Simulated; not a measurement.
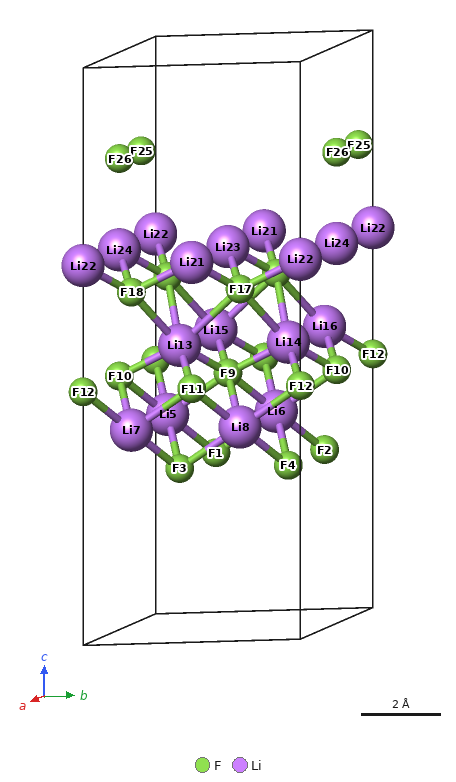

Figure 1. The structure as given in the input (ball-and-stick view of the cell of the calculation, with the vacuum cut short, seen slightly off an axis; atoms are numbered from 1 in the order of the input). An atom can appear more than once, as a periodic image.

**Geometry relaxation of Li6F7 (part 1 of 5)**

System: Li6F7 (slab, 26 atoms in the cell).
Method: DFT PBE+D3(BJ), scalar-relativistic, plane waves, PAW, no spin polarisation.

The structure derives from an entry of the Crystallography Open Database. The input holds or restrains some coordinates. Forces given for the steps count only the free coordinates. It belongs to a series of runs on one base structure; here: 1 F2 a cell, flat, over a top Li site. Figures and captions count atoms from 1; the log counts them from 0 in places.

The input:
```yaml
crystal:
  lattice:
    - [5.6574267962, 0.0, 0.0]
    - [-2.8287133981, 4.8994753256, 0.0]
    - [0.0, 0.0, 23.774087045]
  atoms:
    - { symbol: F, position: [0.1666666667, 0.3333333333, 0.336500829] }
    - { symbol: F, position: [0.1666666667, 0.8333333333, 0.336500829] }
    - { symbol: F, position: [0.6666666667, 0.3333333333, 0.336500829] }
    - { symbol: F, position: [0.6666666667, 0.8333333333, 0.336500829] }
    - { symbol: Li, position: [0.3333333333, 0.1666666667, 0.385075456] }
    - { symbol: Li, position: [0.3333333333, 0.6666666667, 0.385075456] }
    - { symbol: Li, position: [0.8333333333, 0.1666666667, 0.385075456] }
    - { symbol: Li, position: [0.8333333333, 0.6666666667, 0.385075456] }
    - { symbol: F, position: [0.5, 0.5, 0.4336500829] }
    - { symbol: F, position: [0.5, 0.0, 0.4336500829] }
    - { symbol: F, position: [0.0, 0.5, 0.4336500829] }
    - { symbol: F, position: [0.0, 0.0, 0.4336500829] }
    - { symbol: Li, position: [0.6666666667, 0.3333333333, 0.4705063881] }
    - { symbol: Li, position: [0.6666666667, 0.8333333333, 0.4705063881] }
    - { symbol: Li, position: [0.1666666667, 0.3333333333, 0.4705063881] }
    - { symbol: Li, position: [0.1666666667, 0.8333333333, 0.4705063881] }
    - { symbol: F, position: [0.8333333333, 0.6666666667, 0.5352139524] }
    - { symbol: F, position: [0.8333333333, 0.1666666667, 0.5352139524] }
    - { symbol: F, position: [0.3333333333, 0.6666666667, 0.5352139524] }
    - { symbol: F, position: [0.3333333333, 0.1666666667, 0.5352139524] }
    - { symbol: Li, position: [0.0, 0.5, 0.5710238138] }
    - { symbol: Li, position: [0.0, 0.0, 0.5710238138] }
    - { symbol: Li, position: [0.5, 0.5, 0.5710238138] }
    - { symbol: Li, position: [0.5, 0.0, 0.5710238138] }
    - { symbol: F, position: [0.2606952721, 0.0203855324, 0.6702915584] }
    - { symbol: F, position: [0.5, 0.0, 0.6702915584] }
basis:
  ecutwfc: 420
kpoints:
  mp_grid: { grid: [3, 3, 1] }
hamiltonian:
  xc: pbe
  dispersion: d3bj
scf:
  occupations: { method: gaussian, width: 0.05 }
output:
  forces: true
  eigenvalues: true
  write_density: true
  write_potential: true
  elf: true
  volumetric_format: npy
relax:
  adjacent_minimum: "off"
  f_tol: 0.04
  max_steps: 100
  constraints: [{ sites: [0, 1, 2, 3, 4, 5, 6, 7, 8, 9, 10, 11] }]
efield:
  axis: 3
  dipole_correction: true
  ramp_width: 0.04
```

Command:
```bash
dft run input.yaml --threads 2 --pin off --max-ram 5120MiB --backend cpu --events-out ev --progress --plain --runs-dir out
```

Log:
```
Engine: dft, aarch64-unknown-linux-gnu
Pseudopotentials: kind: paw
Pseudopotential: F, paw, valence charge 7, recommended cutoff 420 eV (normal), F.paw
Pseudopotential: Li, paw, valence charge 3, recommended cutoff 420 eV (normal), Li.paw
Functional definition: PBE
  parameter kappa = 0.804
  parameter beta = 0.06672455060314922
  exchange = pbe_x(kappa = kappa, mu = beta*pi^2/3)
  correlation = pbe_c(beta = beta)
Crystal: 26 atoms, lattice volume = 658.980 Å³
Basis set: ecut = 420 eV, 12847 PW (Γ), exchange–correlation on 80×80×320 points (8 copies of the dense FFT grid, shifted against one another)
Bands: 93, of which v1, the nominal top of the filled ones, is band 67 counted from 1 (66 counted from 0)
Symmetry: 1 space group operations
Space group: P1 (ITA 1), of the structure as read, at distance tolerance 8.7e-5 Å
k-points: 5 of 9 (time reversal used)
Non-local potential: F, projectors of the file, l = 0: 2, l = 1: 2, l = 2: 1
Non-local potential: Li, projectors of the file, l = 0: 3, l = 1: 2, l = 2: 1
PAW form: soft (Blöchl's): semilocal exchange-correlation on the pseudo side does not see the compensation charge
PAW one-centre angular grid: F, 110 points (default); XC on 64 Gauss nodes
PAW one-centre angular grid: Li, 110 points (default); XC on 64 Gauss nodes
Initial density: superposition of atomic densities (neutral atoms: chi_scale 0, normalization atom), corrected by the library's trained network
Initial wavefunctions: pseudopotential atomic-orbital guess
Functional: x = pbe(κ = 0.804, μ = 0.2195149727645171), c = pbe(β = 0.06672455060314922)
SCF iter   1: F=—  HF=-13797.259642 eV  |F-HF|=—  |Δ(HF+E_count)|=         —  Δρ=4.56e-2  dr2=3.51e1  ethr=1.77e-3  p=1.239 e·Å  D=3.40e-1 V/Å  ΔV_dip=-8.09 eV  dr2_dipole=1.49e1  V_vac-E_F(+/−)=4.04/12.13 eV  ⟨swp⟩=9.2  Hψ=2598  notcnv=0  defer=76
efield: sawtooth ramp at fractional position 0.9834 (placed from the atoms, in the widest stretch of the axis that holds none; the zero of the levels goes with the place), width 0.0400; the density the first Hamiltonian is built on has a dipole p = 1.239 e·Å; the dipole correction subtracts the counter field D = 3.40e-1 V/Å, which shifts the + side's vacuum level by -8.09 eV against the − side's; the planar-averaged density in the ramp window peaks in size at 1.2e-5 e/Å³
preconditioner: auto → LDOS  [insulator: Δε(μ)=0.212 eV  Ē_g=12.845 eV  σ=0.050 eV  W_gap=0.53  n_scr=92 (ndim 8)  ℏωp=13.7 eV  f_vac=0.604  D(μ)=23.35/eV (n_scr^D=174)  ε∞_Penn≈2.1  β→1.0]
SCF iter   2: F=—  HF=-13803.410345 eV  |F-HF|=—  |Δ(HF+E_count)|=    6.15e0  Δρ=9.03e-2  dr2=7.78e1  ethr=1.77e-3  p=0.889 e·Å  D=2.44e-1 V/Å  ΔV_dip=-5.80 eV  dr2_dipole=1.59e1  V_vac-E_F(+/−)=4.78/10.59 eV  ⟨swp⟩=4.0  Hψ=949  notcnv=0  defer=96
SCF iter   3: F=—  HF=-13799.407859 eV  |F-HF|=—  |Δ(HF+E_count)|=    4.00e0  Δρ=5.61e-2  dr2=2.92e1  ethr=1.77e-3  p=0.912 e·Å  D=2.50e-1 V/Å  ΔV_dip=-5.95 eV  dr2_dipole=7.93e0  V_vac-E_F(+/−)=4.96/10.91 eV  ⟨swp⟩=3.4  Hψ=823  notcnv=0  defer=97
SCF iter   4: F=—  HF=-13796.836617 eV  |F-HF|=—  |Δ(HF+E_count)|=    2.57e0  Δρ=3.06e-2  dr2=1.78e1  ethr=1.77e-3  p=0.877 e·Å  D=2.41e-1 V/Å  ΔV_dip=-5.73 eV  dr2_dipole=7.00e0  V_vac-E_F(+/−)=5.33/11.06 eV  ⟨swp⟩=3.0  Hψ=874  notcnv=0  defer=102
SCF iter   5: F=—  HF=-13796.198254 eV  |F-HF|=—  |Δ(HF+E_count)|=   6.38e-1  Δρ=1.25e-2  dr2=1.12e0  ethr=1.77e-3  p=0.974 e·Å  D=2.68e-1 V/Å  ΔV_dip=-6.36 eV  dr2_dipole=1.26e-2  V_vac-E_F(+/−)=4.86/11.22 eV  ⟨swp⟩=2.0  Hψ=661  notcnv=0  defer=102
SCF iter   6: F=—  HF=-13796.180135 eV  |F-HF|=—  |Δ(HF+E_count)|=   1.81e-2  Δρ=1.04e-2  dr2=2.37e0  ethr=8.32e-4  p=0.961 e·Å  D=2.64e-1 V/Å  ΔV_dip=-6.27 eV  dr2_dipole=1.05e0  V_vac-E_F(+/−)=4.89/11.17 eV  ⟨swp⟩=2.2  Hψ=730  notcnv=0  defer=98  recentre
SCF iter   7: F=—  HF=-13796.175557 eV  |F-HF|=—  |Δ(HF+E_count)|=   4.58e-3  Δρ=1.03e-2  dr2=1.13e0  ethr=8.32e-4  p=0.901 e·Å  D=2.47e-1 V/Å  ΔV_dip=-5.88 eV  dr2_dipole=1.28e-1  V_vac-E_F(+/−)=5.21/11.09 eV  ⟨swp⟩=2.0  Hψ=397  notcnv=0  defer=98
SCF iter   8: F=—  HF=-13796.150583 eV  |F-HF|=—  |Δ(HF+E_count)|=   2.50e-2  Δρ=8.85e-3  dr2=8.99e-1  ethr=8.32e-4  p=0.891 e·Å  D=2.45e-1 V/Å  ΔV_dip=-5.82 eV  dr2_dipole=1.17e-1  V_vac-E_F(+/−)=5.22/11.04 eV  ⟨swp⟩=1.0  Hψ=535  notcnv=0  defer=98
SCF iter   9: F=—  HF=-13796.104506 eV  |F-HF|=—  |Δ(HF+E_count)|=   4.61e-2  Δρ=3.69e-3  dr2=2.35e-1  ethr=6.71e-4  p=0.897 e·Å  D=2.46e-1 V/Å  ΔV_dip=-5.85 eV  dr2_dipole=2.49e-2  V_vac-E_F(+/−)=5.19/11.04 eV  ⟨swp⟩=2.0  Hψ=380  notcnv=0  defer=98
SCF iter  10: F=—  HF=-13796.099916 eV  |F-HF|=—  |Δ(HF+E_count)|=   4.59e-3  Δρ=7.04e-3  dr2=1.18e0  ethr=1.75e-4  p=0.871 e·Å  D=2.39e-1 V/Å  ΔV_dip=-5.69 eV  dr2_dipole=4.81e-1  V_vac-E_F(+/−)=5.31/11.00 eV  ⟨swp⟩=1.8  Hψ=547  notcnv=0  defer=98  recentre
SCF iter  11: F=—  HF=-13796.105095 eV  |F-HF|=—  |Δ(HF+E_count)|=   5.18e-3  Δρ=9.63e-3  dr2=2.09e0  ethr=1.75e-4  p=0.915 e·Å  D=2.51e-1 V/Å  ΔV_dip=-5.97 eV  dr2_dipole=9.26e-1  V_vac-E_F(+/−)=5.12/11.09 eV  ⟨swp⟩=2.0  Hψ=398  notcnv=0  defer=98
SCF iter  12: F=—  HF=-13796.078994 eV  |F-HF|=—  |Δ(HF+E_count)|=   2.61e-2  Δρ=4.43e-3  dr2=3.46e-1  ethr=1.75e-4  p=0.896 e·Å  D=2.46e-1 V/Å  ΔV_dip=-5.85 eV  dr2_dipole=1.46e-1  V_vac-E_F(+/−)=5.22/11.06 eV  ⟨swp⟩=1.4  Hψ=537  notcnv=0  defer=98
SCF iter  13: F=—  HF=-13796.079567 eV  |F-HF|=—  |Δ(HF+E_count)|=   5.73e-4  Δρ=3.70e-3  dr2=4.04e-1  ethr=1.75e-4  p=0.886 e·Å  D=2.43e-1 V/Å  ΔV_dip=-5.79 eV  dr2_dipole=1.79e-1  V_vac-E_F(+/−)=5.25/11.03 eV  ⟨swp⟩=1.0  Hψ=367  notcnv=0  defer=98
SCF iter  14: F=—  HF=-13796.077400 eV  |F-HF|=—  |Δ(HF+E_count)|=   2.17e-3  Δρ=1.63e-3  dr2=5.04e-2  ethr=1.75e-4  p=0.890 e·Å  D=2.44e-1 V/Å  ΔV_dip=-5.81 eV  dr2_dipole=2.09e-2  V_vac-E_F(+/−)=5.23/11.03 eV  ⟨swp⟩=1.0  Hψ=367  notcnv=0  defer=98
SCF iter  15: F=—  HF=-13796.076748 eV  |F-HF|=—  |Δ(HF+E_count)|=   6.52e-4  Δρ=4.11e-4  dr2=3.99e-3  ethr=3.76e-5  p=0.891 e·Å  D=2.45e-1 V/Å  ΔV_dip=-5.81 eV  dr2_dipole=1.70e-3  V_vac-E_F(+/−)=5.22/11.04 eV  ⟨swp⟩=1.2  Hψ=409  notcnv=0  defer=98
SCF iter  16: F=—  HF=-13796.076743 eV  |F-HF|=—  |Δ(HF+E_count)|=   5.56e-6  Δρ=2.06e-4  dr2=1.12e-3  ethr=2.98e-6  p=0.890 e·Å  D=2.44e-1 V/Å  ΔV_dip=-5.81 eV  dr2_dipole=4.91e-4  V_vac-E_F(+/−)=5.22/11.04 eV  ⟨swp⟩=1.0  Hψ=367  notcnv=0  defer=98
SCF iter  17: F=-13796.076749 eV  HF=-13796.076743 eV  |F-HF|=5.73e-6  |Δ(HF+E_count)|=   5.57e-7  Δρ=2.92e-5  dr2=7.55e-6  ethr=2.99e-8  p=0.891 e·Å  D=2.45e-1 V/Å  ΔV_dip=-5.81 eV  dr2_dipole=1.81e-6  V_vac-E_F(+/−)=5.22/11.04 eV  ⟨swp⟩=31.8  Hψ=5703  notcnv=0
SCF 1 converged in 17 iterations: F = -13796.076749 eV  dr2 = 7.55e-6
  greatest PAW one-centre occupation: 1.000 electrons in one spin orbital (limit 2), on the Li atom at site 20 (counted from 0), in its partial waves of l = 0
relax step   1: F+E_penalty+E_count = -13796.07674896 eV  Δ(F+E_penalty+E_count) = +0.000e0 eV  max|allowed force component| = 1.029e1 eV/Å  Δτ_max = 0.0000 Å  (17 SCF iters, dr2 threshold 4.00e-5 eV, accepted)
Initial density: handed on by an earlier stage of this run
Initial wavefunctions: those handed on with the density
SCF iter   1: F=—  HF=-13799.483767 eV  |F-HF|=—  |Δ(HF+E_count)|=         —  Δρ=3.72e-2  dr2=1.87e1  ethr=3.10e-3  p=0.891 e·Å  D=2.45e-1 V/Å  ΔV_dip=-5.81 eV  dr2_dipole=6.06e0  V_vac-E_F(+/−)=5.40/11.21 eV  ⟨swp⟩=4.8  Hψ=1087  notcnv=0  defer=79
efield: sawtooth ramp at fractional position 0.9834 (handed on by an earlier solve), width 0.0400; the density the first Hamiltonian is built on has a dipole p = 0.891 e·Å; the dipole correction subtracts the counter field D = 2.45e-1 V/Å, which shifts the + side's vacuum level by -5.81 eV against the − side's; the planar-averaged density in the ramp window peaks in size at 2.6e-6 e/Å³
preconditioner: auto → LDOS  [insulator: Δε(μ)=0.216 eV  Ē_g=13.171 eV  σ=0.050 eV  W_gap=0.84  n_scr=92 (ndim 8)  ℏωp=13.7 eV  f_vac=0.605  D(μ)=9.71/eV (n_scr^D=54)  ε∞_Penn≈2.1  β→1.0]
SCF iter   2: F=—  HF=-14126.240691 eV  |F-HF|=—  |Δ(HF+E_count)|=    3.27e2  Δρ=3.43e-1  dr2=4.22e3  ethr=3.10e-3  p=-4.950 e·Å  D=-1.36e0 V/Å  ΔV_dip=32.32 eV  dr2_dipole=2.67e3  V_vac-E_F(+/−)=29.41/-2.86 eV  ⟨swp⟩=26.6  Hψ=5027  notcnv=0  defer=102  recentre
SCF iter   3: F=—  HF=-13798.281331 eV  |F-HF|=—  |Δ(HF+E_count)|=    3.28e2  Δρ=2.54e-2  dr2=1.22e1  ethr=3.10e-3  p=0.795 e·Å  D=2.18e-1 V/Å  ΔV_dip=-5.19 eV  dr2_dipole=4.58e0  V_vac-E_F(+/−)=6.25/11.44 eV  ⟨swp⟩=9.4  Hψ=2127  notcnv=0  defer=103
SCF iter   4: F=—  HF=-13800.734945 eV  |F-HF|=—  |Δ(HF+E_count)|=    2.45e0  Δρ=4.84e-2  dr2=3.39e1  ethr=3.10e-3  p=0.800 e·Å  D=2.20e-1 V/Å  ΔV_dip=-5.22 eV  dr2_dipole=1.18e1  V_vac-E_F(+/−)=7.21/12.43 eV  ⟨swp⟩=4.2  Hψ=602  notcnv=0  defer=107  recentre
SCF iter   5: F=—  HF=-13798.175077 eV  |F-HF|=—  |Δ(HF+E_count)|=    2.56e0  Δρ=2.82e-2  dr2=1.15e1  ethr=3.10e-3  p=0.816 e·Å  D=2.24e-1 V/Å  ΔV_dip=-5.33 eV  dr2_dipole=4.30e0  V_vac-E_F(+/−)=6.30/11.63 eV  ⟨swp⟩=3.8  Hψ=585  notcnv=0  defer=101
SCF iter   6: F=—  HF=-13798.761492 eV  |F-HF|=—  |Δ(HF+E_count)|=   5.86e-1  Δρ=2.89e-2  dr2=1.52e1  ethr=3.10e-3  p=0.805 e·Å  D=2.21e-1 V/Å  ΔV_dip=-5.26 eV  dr2_dipole=5.77e0  V_vac-E_F(+/−)=5.43/10.69 eV  ⟨swp⟩=2.2  Hψ=557  notcnv=0  defer=101
SCF iter   7: F=—  HF=-13798.162142 eV  |F-HF|=—  |Δ(HF+E_count)|=   5.99e-1  Δρ=1.00e-2  dr2=2.24e0  ethr=3.10e-3  p=0.789 e·Å  D=2.17e-1 V/Å  ΔV_dip=-5.15 eV  dr2_dipole=9.37e-1  V_vac-E_F(+/−)=5.95/11.10 eV  ⟨swp⟩=1.0  Hψ=535  notcnv=0  defer=101
SCF iter   8: F=—  HF=-13798.437120 eV  |F-HF|=—  |Δ(HF+E_count)|=   2.75e-1  Δρ=3.85e-2  dr2=2.84e1  ethr=1.67e-3  p=0.763 e·Å  D=2.10e-1 V/Å  ΔV_dip=-4.98 eV  dr2_dipole=1.12e1  V_vac-E_F(+/−)=6.36/11.34 eV  ⟨swp⟩=4.0  Hψ=407  notcnv=0  defer=105  recentre
SCF iter   9: F=—  HF=-13798.127074 eV  |F-HF|=—  |Δ(HF+E_count)|=   3.10e-1  Δρ=3.28e-3  dr2=3.50e-1  ethr=1.67e-3  p=0.762 e·Å  D=2.09e-1 V/Å  ΔV_dip=-4.98 eV  dr2_dipole=1.59e-1  V_vac-E_F(+/−)=6.12/11.10 eV  ⟨swp⟩=2.0  Hψ=542  notcnv=0  defer=101
SCF iter  10: F=—  HF=-13798.142754 eV  |F-HF|=—  |Δ(HF+E_count)|=   1.57e-2  Δρ=4.65e-3  dr2=4.65e-1  ethr=2.61e-4  p=0.764 e·Å  D=2.10e-1 V/Å  ΔV_dip=-4.99 eV  dr2_dipole=1.94e-1  V_vac-E_F(+/−)=6.06/11.04 eV  ⟨swp⟩=2.8  Hψ=388  notcnv=0  defer=101
SCF iter  11: F=—  HF=-13798.142161 eV  |F-HF|=—  |Δ(HF+E_count)|=   5.93e-4  Δρ=4.81e-3  dr2=4.57e-1  ethr=2.61e-4  p=0.761 e·Å  D=2.09e-1 V/Å  ΔV_dip=-4.97 eV  dr2_dipole=1.86e-1  V_vac-E_F(+/−)=6.08/11.05 eV  ⟨swp⟩=1.0  Hψ=364  notcnv=0  defer=101
SCF iter  12: F=—  HF=-13798.132098 eV  |F-HF|=—  |Δ(HF+E_count)|=   1.01e-2  Δρ=4.33e-3  dr2=3.96e-1  ethr=2.61e-4  p=0.753 e·Å  D=2.07e-1 V/Å  ΔV_dip=-4.92 eV  dr2_dipole=1.65e-1  V_vac-E_F(+/−)=6.14/11.06 eV  ⟨swp⟩=1.0  Hψ=364  notcnv=0  defer=101
SCF iter  13: F=—  HF=-13798.121262 eV  |F-HF|=—  |Δ(HF+E_count)|=   1.08e-2  Δρ=3.96e-3  dr2=3.39e-1  ethr=2.61e-4  p=0.741 e·Å  D=2.03e-1 V/Å  ΔV_dip=-4.84 eV  dr2_dipole=1.42e-1  V_vac-E_F(+/−)=6.22/11.06 eV  ⟨swp⟩=1.0  Hψ=535  notcnv=0  defer=101
SCF iter  14: F=—  HF=-13798.125504 eV  |F-HF|=—  |Δ(HF+E_count)|=   4.24e-3  Δρ=1.08e-2  dr2=2.33e0  ethr=2.53e-4  p=0.726 e·Å  D=1.99e-1 V/Å  ΔV_dip=-4.74 eV  dr2_dipole=9.47e-1  V_vac-E_F(+/−)=6.31/11.05 eV  ⟨swp⟩=1.6  Hψ=367  notcnv=0  defer=102  recentre
SCF iter  15: F=—  HF=-13798.116546 eV  |F-HF|=—  |Δ(HF+E_count)|=   8.96e-3  Δρ=1.26e-3  dr2=3.42e-2  ethr=2.53e-4  p=0.732 e·Å  D=2.01e-1 V/Å  ΔV_dip=-4.78 eV  dr2_dipole=1.44e-2  V_vac-E_F(+/−)=6.27/11.05 eV  ⟨swp⟩=1.4  Hψ=366  notcnv=0  defer=101
SCF iter  16: F=—  HF=-13798.116874 eV  |F-HF|=—  |Δ(HF+E_count)|=   3.28e-4  Δρ=1.48e-3  dr2=4.38e-2  ethr=2.56e-5  p=0.727 e·Å  D=2.00e-1 V/Å  ΔV_dip=-4.75 eV  dr2_dipole=1.78e-2  V_vac-E_F(+/−)=6.29/11.04 eV  ⟨swp⟩=1.0  Hψ=385  notcnv=0  defer=101
SCF iter  17: F=—  HF=-13798.117086 eV  |F-HF|=—  |Δ(HF+E_count)|=   2.12e-4  Δρ=1.74e-3  dr2=6.15e-2  ethr=2.56e-5  p=0.731 e·Å  D=2.01e-1 V/Å  ΔV_dip=-4.77 eV  dr2_dipole=2.52e-2  V_vac-E_F(+/−)=6.27/11.04 eV  ⟨swp⟩=1.0  Hψ=364  notcnv=0  defer=101
SCF iter  18: F=—  HF=-13798.116745 eV  |F-HF|=—  |Δ(HF+E_count)|=   3.41e-4  Δρ=7.93e-4  dr2=1.27e-2  ethr=2.56e-5  p=0.729 e·Å  D=2.00e-1 V/Å  ΔV_dip=-4.76 eV  dr2_dipole=5.22e-3  V_vac-E_F(+/−)=6.28/11.04 eV  ⟨swp⟩=1.0  Hψ=364  notcnv=0  defer=101
SCF iter  19: F=—  HF=-13798.116683 eV  |F-HF|=—  |Δ(HF+E_count)|=   6.21e-5  Δρ=3.65e-4  dr2=2.68e-3  ethr=9.51e-6  p=0.729 e·Å  D=2.00e-1 V/Å  ΔV_dip=-4.76 eV  dr2_dipole=1.09e-3  V_vac-E_F(+/−)=6.28/11.04 eV  ⟨swp⟩=1.0  Hψ=364  notcnv=0  defer=101
SCF iter  20: F=—  HF=-13798.116666 eV  |F-HF|=—  |Δ(HF+E_count)|=   1.71e-5  Δρ=1.20e-4  dr2=2.93e-4  ethr=2.00e-6  p=0.729 e·Å  D=2.00e-1 V/Å  ΔV_dip=-4.76 eV  dr2_dipole=1.20e-4  V_vac-E_F(+/−)=6.28/11.04 eV  ⟨swp⟩=1.2  Hψ=368  notcnv=0  defer=101
SCF iter  21: F=-13798.116658 eV  HF=-13798.116663 eV  |F-HF|=5.46e-6  |Δ(HF+E_count)|=   2.58e-6  Δρ=1.77e-5  dr2=5.56e-6  ethr=7.46e-8  p=0.729 e·Å  D=2.00e-1 V/Å  ΔV_dip=-4.76 eV  dr2_dipole=2.13e-6  V_vac-E_F(+/−)=6.28/11.04 eV  ⟨swp⟩=32.8  Hψ=5997  notcnv=0
SCF 2 converged in 21 iterations: F = -13798.116658 eV  dr2 = 5.56e-6
[... from here on the iterations of each SCF are left out, up to the last one ...]
relax step   2: F+E_penalty+E_count = -13798.11665767 eV  Δ(F+E_penalty+E_count) = -2.040e0 eV  max|allowed force component| = 7.668e0 eV/Å  Δτ_max = 0.1937 Å  (21 SCF iters, dr2 threshold 1.00e-4 eV, accepted)
[... from here on the SCF iterations and repeated set-up lines of each step are left out, up to the last step ...]
SCF 3 converged in 20 iterations: F = -13799.861757 eV  dr2 = 5.30e-5
relax step   3: F+E_penalty+E_count = -13799.86175697 eV  Δ(F+E_penalty+E_count) = -1.745e0 eV  max|allowed force component| = 3.532e0 eV/Å  Δτ_max = 0.1965 Å  (20 SCF iters, dr2 threshold 1.00e-4 eV, accepted)
SCF 4 converged in 17 iterations: F = -13800.974155 eV  dr2 = 5.81e-5
relax step   4: F+E_penalty+E_count = -13800.97415542 eV  Δ(F+E_penalty+E_count) = -1.112e0 eV  max|allowed force component| = 1.885e0 eV/Å  Δτ_max = 0.1947 Å  (17 SCF iters, dr2 threshold 1.00e-4 eV, accepted)
SCF 5 converged in 16 iterations: F = -13801.709093 eV  dr2 = 3.82e-5
relax step   5: F+E_penalty+E_count = -13801.70909282 eV  Δ(F+E_penalty+E_count) = -7.349e-1 eV  max|allowed force component| = 1.447e0 eV/Å  Δτ_max = 0.2000 Å  (16 SCF iters, dr2 threshold 1.00e-4 eV, accepted)
SCF 6 converged in 17 iterations: F = -13802.222502 eV  dr2 = 8.73e-5
relax step   6: F+E_penalty+E_count = -13802.22250239 eV  Δ(F+E_penalty+E_count) = -5.134e-1 eV  max|allowed force component| = 9.955e-1 eV/Å  Δτ_max = 0.1945 Å  (17 SCF iters, dr2 threshold 1.00e-4 eV, accepted)
SCF 7 converged in 18 iterations: F = -13802.532440 eV  dr2 = 1.70e-5
relax step   7: F+E_penalty+E_count = -13802.53243964 eV  Δ(F+E_penalty+E_count) = -3.099e-1 eV  max|allowed force component| = 7.885e-1 eV/Å  Δτ_max = 0.1950 Å  (18 SCF iters, dr2 threshold 1.00e-4 eV, accepted)
SCF 8 converged in 18 iterations: F = -13802.834789 eV  dr2 = 5.09e-5
relax step   8: F+E_penalty+E_count = -13802.83478933 eV  Δ(F+E_penalty+E_count) = -3.023e-1 eV  max|allowed force component| = 7.273e-1 eV/Å  Δτ_max = 0.1950 Å  (18 SCF iters, dr2 threshold 1.00e-4 eV, accepted)
SCF 9 converged in 12 iterations: F = -13803.126571 eV  dr2 = 2.62e-5
```

Cost: the PBE+D3(BJ) relaxation behind this (26 atoms in its input) took 8.6 min of wall time on 2 threads of Arm Neoverse V2, with a peak memory of 1.1 GiB. The host was shared with other jobs. The program was a development build.
